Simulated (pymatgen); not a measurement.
# KFe₂S₃ with part of its Fe replaced by Al

KFe₂S₃, orthorhombic, space group Cmcm (No. 63); a = 9.049 Å, b = 11.019 Å and c = 5.431 Å. Kinematic patterns for neutrons of 1.494 Å, with 40 % of the Fe atoms replaced at random by Al. Each pattern is scaled to its strongest line.

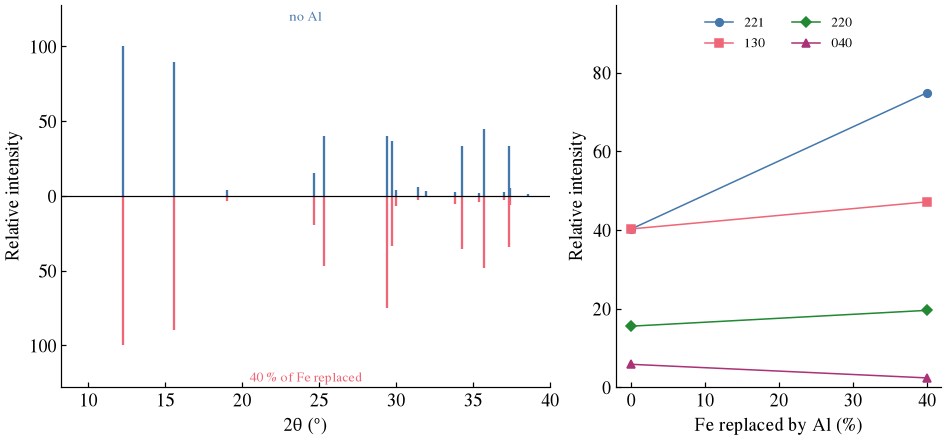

(221) at 29.44° changes most, from 40 % of the strongest line to 75 %. For neutrons Fe has a scattering length of 9.4 fm and Al one of 3.4 fm, so the site's average goes to 7.0 fm. The cell was kept fixed, so the lines stay where they are; in a real solid solution the lattice constants would change too and shift them.

Values given without a source come from calculations.

What the underlying runs cost (pymatgen, neutron powder pattern, KFe2S3): 2 runs, 1.5 s each, on 1 thread of Arm Neoverse V1, shared host.
